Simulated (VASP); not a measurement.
# The band structure of LiTaO₃, by element

LiTaO₃, trigonal, space group R3c (No. 161); a = 5.154 Å and c = 13.783 Å. A PBE calculation with spin–orbit coupling by VASP (4 × 4 × 4 k-points). The size of the dots shows how much of each state lies on each element, as shares of the weight projected on atoms.

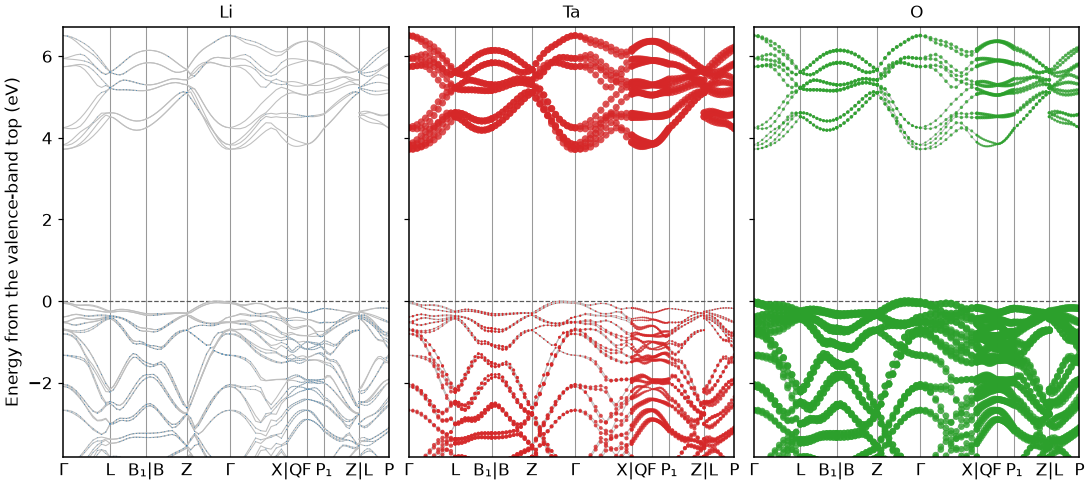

At the valence-band top, between Γ and Z (about 27 % of the way from Γ), nearly all of the weight lies on O. At the conduction-band bottom, at Γ, 91 % of the weight lies on Ta and 9 % on O. Along this path the valence-band top lies between Γ and Z (about 27 % of the way from Γ) and the conduction-band bottom at Γ. That makes an indirect gap of 3.72 eV. Vertical transitions start at 3.75 eV, at Γ. PBE as a rule gives too small a gap, so the measured one is probably larger.

Measured cost: 5 min on 8 MPI ranks of Intel Xeon 6975P-C (Granite Rapids), shared host (VASP, SCF and bands, PBE, spin-orbit, LiTaO3, 10 atoms, k-mesh 4×4×4, cutoff 650 eV).
